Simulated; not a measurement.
# Cu2Se (Fm-3m): following an unstable mode, part 2 of 3

Wanted: the energy along a soft mode of Cu2Se (Fm-3m) and the structure at the end.

DFT PBEsol, scalar-relativistic, plane waves, PAW; PAW set soft_1.

So far, highest frequency on the path or at a solved wavevector (cm⁻¹): step 2 (response at finite wavevector) 202. Also lowest frequency on the path (cm⁻¹): step 2 -64.0.

**4. The mode frozen in, largest atomic shift 0.14 Å**

The atoms are moved along the unstable eigenvector, the largest shift by 0.14 Å, with the cell fixed.

The input, input.yaml:

```yaml
crystal:
  lattice:
    - [0.0, -2.8591522412, -2.8591522412]
    - [0.0, 2.8591522412, -2.8591522412]
    - [5.7183044824, 0.0, 0.0]
  atoms:
    - { symbol: Cu, position: [0.0225786427, 0.526249154, 0.25] }
    - { symbol: Cu, position: [0.4774213573, -0.026249154, 0.75] }
    - { symbol: Cu, position: [0.0225786427, 0.526249154, 0.75] }
    - { symbol: Cu, position: [0.4774213573, -0.026249154, 0.25] }
    - { symbol: Se, position: [0.519726528, 0.4770666165, 0.5] }
    - { symbol: Se, position: [-0.019726528, 0.0229333835, 0.0] }
kpoints:
  mp_grid: { grid: [10, 10, 6] }
hamiltonian:
  xc: pbesol
  pseudopotentials: { kind: paw, paw: { folder: soft_1 }, xc_functional: pbe }
scf:
  occupations: { method: methfessel_paxton, width: 0.2 }
output:
  forces: true
  stress: true
  eigenvalues: true
```

Run with:

```console
$ dft run input.yaml --threads 4 --pin off --max-ram 10240MiB --backend cpu --events-out ev --progress --plain --runs-dir out
```

Numbers of over 12 decimals in the logs are rounded to 6 here.

The log of the run:

```text
[...]
Crystal: 6 atoms, lattice volume = 93.491 Å³
Basis set: ecut = 420 eV, 1875 PW (Γ), exchange–correlation on 60×60×80 points (8 copies of the dense FFT grid, shifted against one another)
Bands: 65, of which v1, the nominal top of the filled ones, is band 54 counted from 1 (53 counted from 0)
Symmetry: 4 space group operations
[...]
k-points: 208 of 600
[...]
k-point 0: bands = [... 50 lower, 11.3334, 12.2385, 13.1738, 13.2846, 13.3060, 14.5601, 14.8626, 16.2323, ... 7 higher]
  k-point 1: bands = [... 50 lower, 11.3399, 12.0896, 12.9992, 13.0243, 13.6825, 14.6461, 14.7774, 16.0329, ... 7 higher]
  k-point 2: bands = [... 50 lower, 11.5255, 11.8584, 12.4637, 12.5568, 14.4153, 14.7892, 14.8724, 15.4706, ... 7 higher]
  k-point 207: bands = [... 50 lower, 11.3051, 11.3051, 11.3832, 11.3832, 16.7951, 16.7951, 17.5287, 17.5287, ... 7 higher]
[key lines of the parts left out:]
SCF converged after 10 iterations
Free energy (F): -37203.390294 eV
Fermi energy:    13.304522 eV
P = ⅓ Tr σ = -0.0131 GPa (-0.131 kbar)
```

It took 25 s on 4 threads of Arm Neoverse V1, shared host; peak memory 1.1 GiB.

Numbers from this step:

```yaml
pressure: -0.01310 GPa
gap_on_the_k_mesh: 0.02146 eV
energy_from_the_undistorted_cell: -6.587 meV/atom
```

The energy, extrapolated to zero smearing, is -6.59 meV/atom against the undistorted cell.

The run ends at a pressure of -0.01 GPa, with forces up to 0.12 eV/Å.

**5. Energy along the mode, all amplitudes (two of the runs are shown above)**

An imaginary frequency means negative curvature, so the energy should fall and then rise again as anharmonic terms take over.

Numbers from this step:

- depth at the lowest point sampled: 6.587 meV/atom
- largest atomic shift at that point: 0.14 Å

Energy from the parent against largest atomic shift:

| largest atomic shift (Å) | energy from the parent (meV/atom) |
| --- | --- |
| 0.000 | 0 |
| 0.040 | -0.748 |
| 0.080 | -2.77 |
| 0.140 | -6.59 |
| 0.220 | -5.20 |
| 0.320 | 37.1 |

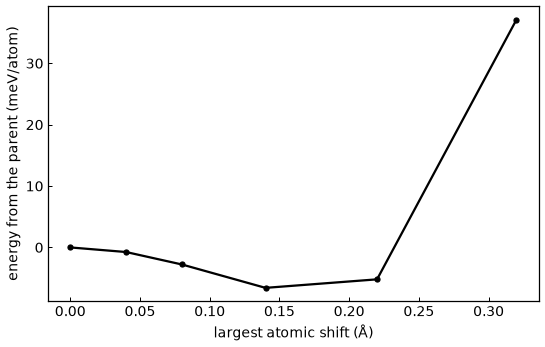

Energy from the parent, plotted against largest atomic shift.

Displacement at unit largest shift by atom:

```csv
atom,x (Å),y (Å),z (Å),size
Cu1,0.000,0.075,-0.997,1.000
Cu2,0.000,-0.075,0.997,1.000
Cu3,0.000,0.075,-0.997,1.000
Cu4,0.000,-0.075,0.997,1.000
Se5,0.000,-0.871,0.065,0.873
Se6,0.000,0.871,-0.065,0.873
```

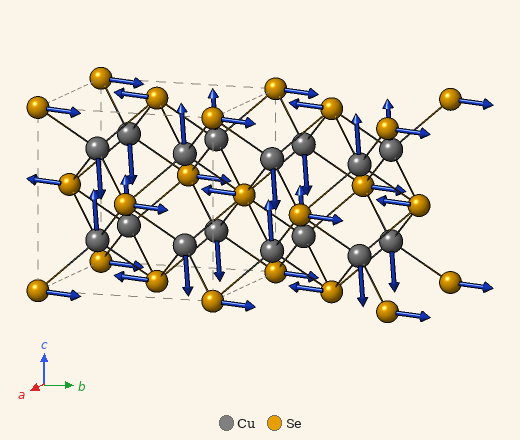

Displacement at unit largest shift as arrows, the longest 1.000 Å. 1×2×1 conventional cells are drawn. Some periodic images of atoms are drawn too.

The lowest of the steps tried is at 0.14 Å, 6.59 meV/atom below the parent; the bottom of the well need not coincide with a step.

**6. Relaxation from the frozen mode**

Starting from the lowest point found, all atoms and the cell are let go, so that strain and other modes of the same symmetry can join in.

Changes to input.yaml since step 4:

```diff
@@ -23 +23,6 @@
   eigenvalues: true
+relax:
+  adjacent_minimum: "off"
+  f_tol: 0.002
+  max_steps: 120
+  cell: { stress_tol: 0.03 }
```

The log of the run:

```text
[...]
Crystal: 6 atoms, lattice volume = 93.491 Å³
Basis set: ecut = 420 eV, 1875 PW (Γ), exchange–correlation on 60×60×80 points (8 copies of the dense FFT grid, shifted against one another)
Bands: 65, of which v1, the nominal top of the filled ones, is band 54 counted from 1 (53 counted from 0)
Symmetry: 4 space group operations
[...]
k-points: 208 of 600
[...]
SCF iter   1: F=—  HF=-37203.979066 eV  |F-HF|=—  |Δ(HF+E_count)|=         —  Δρ=4.49e-2  dr2=1.96e0  ethr=3.10e-3  ⟨swp⟩=5.5  Hψ=41987  notcnv=0  defer=8
[...]
SCF iter  10: F=-37203.390294 eV  HF=-37203.390294 eV  |F-HF|=7.31e-9  |Δ(HF+E_count)|=   2.90e-9  S|Δr|=    0.00e0  Δρ=8.13e-6  dr2=4.93e-8  ethr=9.26e-11  ⟨swp⟩=9.3  Hψ=63224  notcnv=0
SCF 1 converged in 10 iterations: F = -37203.390294 eV  dr2 = 4.93e-8
[...]
relax step   1: F+E_penalty+E_count = -37203.39029412 eV  Δ(F+E_penalty+E_count) = +0.000e0 eV  max|allowed force component| = 1.185e-1 eV/Å  Δτ_max = 0.0000 Å  P = -0.013 GPa  Ω = 93.491 Å³  (10 SCF iters, dr2 threshold 1.00e-7 eV, accepted)
Crystal: 6 atoms, lattice volume = 93.360 Å³
Basis set: ecut = 420 eV, 1835 PW (Γ), exchange–correlation on 60×60×80 points (8 copies of the dense FFT grid, shifted against one another)
[...]
SCF iter   7: F=-37203.413372 eV  HF=-37203.413372 eV  |F-HF|=9.93e-8  |Δ(HF+E_count)|=   1.01e-7  S|Δr|=    0.00e0  Δρ=1.49e-5  dr2=2.42e-7  ethr=5.56e-10  ⟨swp⟩=5.2  Hψ=56467  notcnv=0
SCF 2 converged in 7 iterations: F = -37203.413372 eV  dr2 = 2.42e-7
relax step   2: F+E_penalty+E_count = -37203.41337237 eV  Δ(F+E_penalty+E_count) = -2.308e-2 eV  max|allowed force component| = 1.087e-1 eV/Å  Δτ_max = 0.0206 Å  P = -0.028 GPa  Ω = 93.360 Å³  energy of the carried Pulay correction = +9.841e-5 eV  (7 SCF iters, dr2 threshold 6.00e-7 eV, accepted)
Crystal: 6 atoms, lattice volume = 93.178 Å³
Basis set: ecut = 420 eV, 1827 PW (Γ), exchange–correlation on 60×60×80 points (8 copies of the dense FFT grid, shifted against one another)
[...]
SCF iter   7: F=-37203.440931 eV  HF=-37203.440931 eV  |F-HF|=7.52e-8  |Δ(HF+E_count)|=   3.05e-7  S|Δr|=    0.00e0  Δρ=1.78e-5  dr2=3.29e-7  ethr=5.56e-10  ⟨swp⟩=3.5  Hψ=58819  notcnv=0
SCF 3 converged in 7 iterations: F = -37203.440931 eV  dr2 = 3.29e-7
relax step   3: F+E_penalty+E_count = -37203.44093112 eV  Δ(F+E_penalty+E_count) = -2.756e-2 eV  max|allowed force component| = 1.010e-1 eV/Å  Δτ_max = 0.0239 Å  P = -0.037 GPa  Ω = 93.178 Å³  energy of the carried Pulay correction = +2.344e-4 eV  (7 SCF iters, dr2 threshold 6.00e-7 eV, accepted)
[... from here on, the SCF cycles and remarks between the steps are left out ...]
relax step   4: F+E_penalty+E_count = -37203.47054080 eV  Δ(F+E_penalty+E_count) = -2.961e-2 eV  max|allowed force component| = 1.217e-1 eV/Å  Δτ_max = 0.0262 Å  P = -0.033 GPa  Ω = 92.937 Å³  energy of the carried Pulay correction = +4.147e-4 eV  (7 SCF iters, dr2 threshold 6.00e-7 eV, accepted)
relax step   5: F+E_penalty+E_count = -37203.52842400 eV  Δ(F+E_penalty+E_count) = -5.788e-2 eV  max|allowed force component| = 2.151e-1 eV/Å  Δτ_max = 0.1351 Å  P = +0.449 GPa  Ω = 91.536 Å³  energy of the carried Pulay correction = +1.475e-3 eV  (9 SCF iters, dr2 threshold 6.00e-7 eV, accepted)
relax step   6: F+E_penalty+E_count = -37203.46496011 eV  Δ(F+E_penalty+E_count) = +6.346e-2 eV  max|allowed force component| = 1.330e-1 eV/Å  Δτ_max = 0.0750 Å  P = -0.964 GPa  Ω = 92.568 Å³  energy of the carried Pulay correction = +6.927e-4 eV  (9 SCF iters, dr2 threshold 6.00e-7 eV, rejected (line search))
relax step   7: F+E_penalty+E_count = -37203.54939564 eV  Δ(F+E_penalty+E_count) = -2.097e-2 eV  max|allowed force component| = 8.456e-2 eV/Å  Δτ_max = 0.0975 Å  P = -0.320 GPa  Ω = 92.398 Å³  energy of the carried Pulay correction = +8.209e-4 eV  (15 SCF iters, accepted)
relax step   8: F+E_penalty+E_count = -37203.57585601 eV  Δ(F+E_penalty+E_count) = -2.646e-2 eV  max|allowed force component| = 1.194e-1 eV/Å  Δτ_max = 0.0883 Å  P = +0.531 GPa  Ω = 92.139 Å³  energy of the carried Pulay correction = +1.017e-3 eV  (8 SCF iters, dr2 threshold 6.00e-7 eV, accepted)
relax step   9: F+E_penalty+E_count = -37203.59883541 eV  Δ(F+E_penalty+E_count) = -2.298e-2 eV  max|allowed force component| = 1.049e-1 eV/Å  Δτ_max = 0.0728 Å  P = +0.031 GPa  Ω = 92.732 Å³  energy of the carried Pulay correction = +5.692e-4 eV  (9 SCF iters, dr2 threshold 6.00e-7 eV, accepted)
relax step  10: F+E_penalty+E_count = -37203.60860425 eV  Δ(F+E_penalty+E_count) = -9.769e-3 eV  max|allowed force component| = 4.711e-3 eV/Å  Δτ_max = 0.0250 Å  P = -0.046 GPa  Ω = 92.619 Å³  energy of the carried Pulay correction = +6.540e-4 eV  (8 SCF iters, dr2 threshold 6.00e-7 eV, accepted)
relax step  11: F+E_penalty+E_count = -37203.60877068 eV  Δ(F+E_penalty+E_count) = -1.664e-4 eV  max|allowed force component| = 1.141e-2 eV/Å  Δτ_max = 0.0044 Å  P = +0.087 GPa  Ω = 92.492 Å³  energy of the carried Pulay correction = +7.499e-4 eV  (7 SCF iters, dr2 threshold 2.30e-8 eV, accepted)
relax step  12: F+E_penalty+E_count = -37203.60878034 eV  Δ(F+E_penalty+E_count) = -9.658e-6 eV  max|allowed force component| = 3.918e-4 eV/Å  Δτ_max = 0.0015 Å  P = +0.001 GPa  Ω = 92.558 Å³  energy of the carried Pulay correction = +7.003e-4 eV  (6 SCF iters, dr2 threshold 2.82e-8 eV, accepted)
relax step  13: F+E_penalty+E_count = -37203.60818692 eV  Δ(F+E_penalty+E_count) = +5.934e-4 eV  max|allowed force component| = 3.255e-4 eV/Å  Δτ_max = 0.0000 Å  P = -0.034 GPa  Ω = 92.558 Å³  stress off target by 4.65e-2 GPa  SCF on the basis re-selected at this cell (its energy is not comparable with the rows above)  (10 SCF iters)
relax step  14: F+E_penalty+E_count = -37203.60821908 eV  Δ(F+E_penalty+E_count) = -3.215e-5 eV  max|allowed force component| = 3.673e-4 eV/Å  Δτ_max = 0.0003 Å  P = +0.007 GPa  Ω = 92.517 Å³  energy of the carried Pulay correction = +2.638e-5 eV  (6 SCF iters, dr2 threshold 5.41e-9 eV, accepted)
[...]
SCF iter   7: F=-37203.608195 eV  HF=-37203.608195 eV  |F-HF|=1.46e-11  |Δ(HF+E_count)|=  1.46e-11  S|Δr|=    0.00e0  Δρ=7.67e-8  dr2=3.86e-12  ethr=1.00e-12  ⟨swp⟩=4.1  Hψ=60562  notcnv=0
SCF 15 converged in 7 iterations: F = -37203.608195 eV  dr2 = 3.86e-12
relax step  15: F+E_penalty+E_count = -37203.60819516 eV  Δ(F+E_penalty+E_count) = +2.392e-5 eV  max|allowed force component| = 3.646e-4 eV/Å  Δτ_max = 0.0000 Å  P = +0.007 GPa  Ω = 92.517 Å³  stress off target by 1.04e-2 GPa  SCF on the basis re-selected at this cell (its energy is not comparable with the rows above)  (7 SCF iters)
[...]
SCF converged after 7 iterations
[...]
Free energy (F): -37203.608195 eV
[...]
Internal energy: -37203.609506 eV  (E = F + TS)
E sigma→0 (E₀):  -37203.608523 eV
Entropy (-TS):   0.001311 eV (0.219 meV/atom)
Fermi energy:    13.313775 eV
[...]
--- Forces (eV/Å), atoms counted from 1 ---
  atom   1  Cu    -0.00007884     0.00006582    -0.00006093
  atom   2  Cu    -0.00007884    -0.00006582     0.00006093
  atom   3  Cu     0.00007884     0.00006582    -0.00006093
  atom   4  Cu     0.00007884    -0.00006582     0.00006093
  atom   5  Se     0.00000000     0.00036463    -0.00031617
  atom   6  Se     0.00000000    -0.00036463     0.00031617
  max |Σ_I F_I| component: 5.42e-20 eV/Å
--- Stress (GPa, compression-positive) ---
        0.004619       0.000000       0.000000
        0.000000       0.007782      -0.002218
        0.000000      -0.002218       0.008567
  P = ⅓ Tr σ = 0.0070 GPa (0.070 kbar)
--- Band table (eV; the first three rows and the last of 208) ---
  k-point 0: bands = [... 50 lower, 11.8426, 11.8457, 12.6388, 13.3711, 13.4126, 13.7526, 15.0585, 16.6666, ... 7 higher]
  k-point 1: bands = [... 50 lower, 11.7034, 11.9917, 12.3719, 13.0951, 13.8522, 13.9663, 14.9499, 15.9992, ... 7 higher]
  k-point 2: bands = [... 50 lower, 11.4862, 12.1497, 12.1752, 12.4943, 13.9446, 14.7126, 15.1558, 15.1654, ... 7 higher]
  k-point 207: bands = [... 50 lower, 11.1385, 11.1385, 11.3406, 11.3406, 16.4368, 16.4368, 18.3706, 18.3706, ... 7 higher]
--- Relaxed structure (13 steps of the walk, 12 accepted, 2 SCFs on fresh bases) ---
  F+E_penalty+E_count = -37203.60819516 eV   max|allowed force component| = 3.646e-4 eV/Å   (the final SCF, on the basis selected at the relaxed cell)
  cell:  # Å, volume = 92.5167 Å³
    - [0.0, -2.937150, -2.937101]
    - [0.0, 3.044908, -3.044860]
    - [5.172458, 0.0, 0.0]
  atoms:
    - { symbol: Cu, position: [-1.6734046092148347e-6, 0.587356, 0.255619] }
    - { symbol: Cu, position: [0.500002, -0.087356, 0.755619] }
    - { symbol: Cu, position: [-1.6734046092148347e-6, 0.587356, 0.744381] }
    - { symbol: Cu, position: [0.500002, -0.087356, 0.244381] }
    - { symbol: Se, position: [0.499999, 0.427985, 0.5] }
    - { symbol: Se, position: [1.128563051060183e-6, 0.072015, 0] }
```

Wall time 6.7 min (4 threads); peak memory 1.1 GiB.

Step by step:

```
step  energy less that of the first step (eV)  largest force component (eV/Å)  pressure (GPa)  volume (Å³)
   1                                   0.0000                          0.1185           -0.01        93.49
   2                                  -0.0231                          0.1087           -0.03        93.36
   3                                  -0.0506                          0.1010           -0.04        93.18
   4                                  -0.0802                          0.1217           -0.03        92.94
   5                                  -0.1381                          0.2151            0.45        91.54
   6                                  -0.0747                          0.1330           -0.96        92.57
   7                                  -0.1591                          0.0846           -0.32        92.40
   8                                  -0.1856                          0.1194            0.53        92.14
   9                                  -0.2085                          0.1049            0.03        92.73
  10                                  -0.2183                          0.0047           -0.05        92.62
  11                                  -0.2185                          0.0114            0.09        92.49
  12                                  -0.2185                          0.0004            0.00        92.56
 13*                                  -0.2179                          0.0003           -0.03        92.56
  14                                  -0.2179                          0.0004            0.01        92.52
 15*                                  -0.2179                          0.0004            0.01        92.52
```

Relaxation steps marked * repeat the geometry before them on a plane-wave basis chosen anew for their cell, so energy and pressure can jump there. Relaxation step 6 was tried and not accepted.

Forces are held to the 4 operations that the run works with; a distortion that breaks them can't arise in this run.

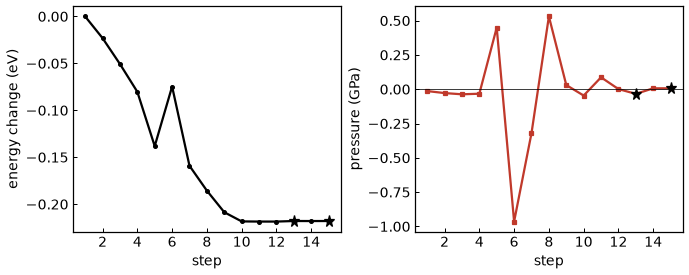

Energy and pressure along the relaxation. Stars mark steps on a basis chosen anew.

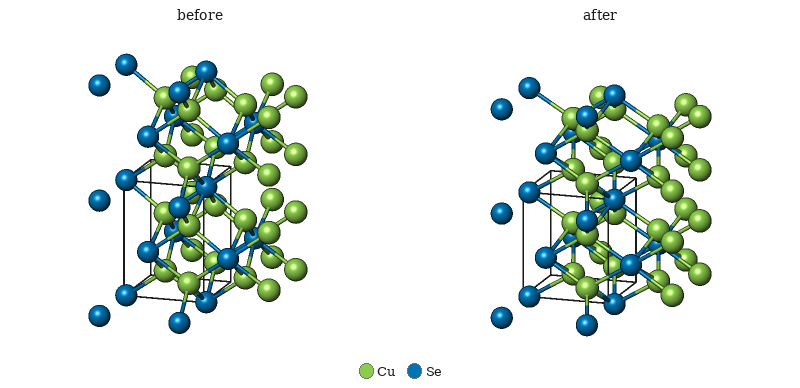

Before and after, at one scale. Bonds to atoms that aren't drawn are left out.

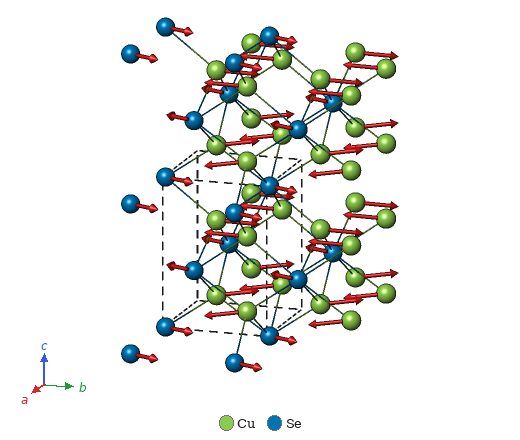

Displacements in the relaxation, exaggerated, measured against the changing cell; the longest in the cell stands for 0.28 Å. Bonds to atoms that aren't drawn are left out. 2×2×2 cells are drawn. Some periodic images of atoms are drawn too.

```csv
cell as run,before,after,change
a (Å),4.043,4.154,+2.7 %
b (Å),4.043,4.306,+6.5 %
c (Å),5.718,5.172,-9.5 %
volume (Å³/atom),15.58,15.42,-1.0 %
```

The atoms that moved most (Å, as changes of fractional coordinates times the final cell):

| atom | dx | dy | dz | length |
| --- | --- | --- | --- | --- |
| Cu1 | 0.029 | 0.252 | -0.120 | 0.281 |
| Cu4 | -0.029 | -0.252 | 0.120 | 0.281 |
| Cu2 | 0.029 | -0.252 | 0.120 | 0.281 |
| Cu3 | -0.029 | 0.252 | -0.120 | 0.281 |
| Se6 | 0.000 | 0.092 | -0.207 | 0.227 |
| Se5 | 0.000 | -0.092 | 0.207 | 0.227 |

Final coordinates:

```xyz
6
Lattice="0.0000 -2.9371 -2.9371 0.0000 3.0449 -3.0449 5.1725 0.0000 0.0000" Properties=species:S:1:pos:R:3 pbc="T T T"
Cu    1.3222    1.7885   -1.7884
Cu    3.9084   -1.7346   -1.2026
Cu    3.8503    1.7885   -1.7884
Cu    1.2641   -1.7346   -1.2026
Se    2.5862   -0.1654   -2.7717
Se    0.0000    0.2193   -0.2193
```

Numbers from this step:

- pressure: 0.006990 GPa
- volume per atom: 15.42 Å³
- gap on the k-mesh: 0 eV

The distorted start has space group P2_1/m; the relaxation ends in Pmmn.

**7. The new phase in its own primitive cell**

The relaxed structure is symmetrised, reduced to its primitive cell and relaxed tightly, as its phonons need.

input.yaml, the sections that differ from step 6:

```yaml
crystal:
  lattice:
    - [4.1537224153, 0.0, 0.0]
    - [0.0, 5.1724580637, 0.0]
    - [0.0, 0.0, 4.3061165039]
  atoms:
    - { symbol: Cu, position: [0.5, 0.2556187516, 0.1626435265] }
    - { symbol: Cu, position: [0.0, 0.7556187516, 0.8373564735] }
    - { symbol: Cu, position: [0.5, 0.7443812484, 0.1626435265] }
    - { symbol: Cu, position: [0.0, 0.2443812484, 0.8373564735] }
    - { symbol: Se, position: [0.0, 0.5, 0.3220146505] }
    - { symbol: Se, position: [0.5, 0.0, 0.6779853495] }
kpoints:
  mp_grid: { grid: [8, 8, 8] }
relax:
  adjacent_minimum: "off"
  f_tol: 0.001
  max_steps: 60
  cell: { stress_tol: 0.01 }
# hamiltonian, scf, output: as in step 6
```

The log of the run:

```text
[...]
Crystal: 6 atoms, lattice volume = 92.517 Å³
Basis set: ecut = 420 eV, 1787 PW (Γ), exchange–correlation on 60×72×60 points (8 copies of the dense FFT grid, shifted against one another)
Bands: 65, of which v1, the nominal top of the filled ones, is band 54 counted from 1 (53 counted from 0)
Symmetry: 8 space group operations
[...]
k-points: 125 of 512
[...]
cell:  # Å, volume = 92.5269 Å³
    - [4.154480, 0, 0]
    - [0, 5.171211, 0]
    - [0, 0, 4.306843]
  atoms:
    - { symbol: Cu, position: [0.5, 0.255605, 0.162624] }
    - { symbol: Cu, position: [0, 0.755605, 0.837376] }
    - { symbol: Cu, position: [0.5, 0.744395, 0.162624] }
    - { symbol: Cu, position: [0, 0.244395, 0.837376] }
    - { symbol: Se, position: [0, 0.500000, 0.322082] }
    - { symbol: Se, position: [0.5, 0, 0.677918] }
[key lines of the parts left out:]
SCF converged after 7 iterations
Free energy (F): -37203.607230 eV
Fermi energy:    13.327388 eV
P = ⅓ Tr σ = -0.0007 GPa (-0.007 kbar)
```

Elapsed: 57 s, on 4 threads; peak memory 0.84 GiB.

Little changed from the start: no atom moved by 0.005 Å and no cell edge by 0.1 %.

This step gave:

```yaml
pressure: -7.20e-4 GPa
```

The largest force component left is 0.19 meV/Å and the pressure is -0.001 GPa, within the tolerances set. The cell now holds 15.42 Å³/atom.

(Continued in part 3 of 3.)

[Logs are printed without paths, hosts, clocks, repeated set-up lines and the standing remarks that a program may print on its own settings, such as how far it seeks lower states.]

[Hosts, paths, dates, database ids (printed as entryN), source tags and the programs' standing remarks are cut or masked in the printed files.]
